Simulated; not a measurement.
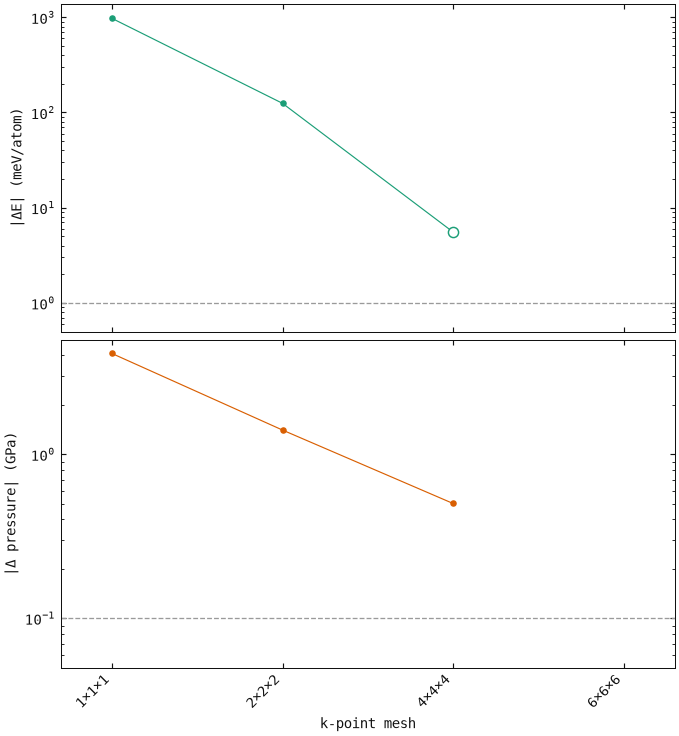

Convergence test: the k-point mesh is varied and all else is held.
ScIn$_{3}$ (P1, 4 atoms in the cell); the program, DFT PBEsol, scalar-relativistic, plane waves, PAW; cutoff 420 eV, Gaussian smearing of 0.1 eV.
ΔE is the free energy less its value at the densest setting, 6×6×6.
Dashed lines or grey bands mark the tolerance: 1 meV/atom and 0.1 GPa.
On logarithmic panels, open markers lie below the reference value and filled ones above.
The atoms sit off their equilibrium sites.

> What is enough for the free energy to 1 meV/atom?

The free energy at the last setting but one, 4×4×4, is still more than 1 meV/atom from the densest setting's value, so the scan doesn't show it converged. It is off by 970 meV/atom at 1×1×1, 120 meV/atom at 2×2×2 and 5.5 meV/atom at 4×4×4 (on both sides of it). The system is metallic at this level, and the Fermi surface makes the k-point sum converge slowly and unevenly.

> And the pressure, to 0.1 GPa?

The pressure at the last setting but one, 4×4×4, is still more than 0.1 GPa from the densest setting's value, so the scan doesn't show it converged. It is off by 4.1 GPa at 1×1×1, 1.4 GPa at 2×2×2 and 0.5 GPa at 4×4×4 (always above it).

Cost: 4 timed runs behind this (PBEsol single point; inputs of 4 atoms) took 0.3 to 3.9 s of wall time each, on 2 threads (processor not recorded). The program was a development build.
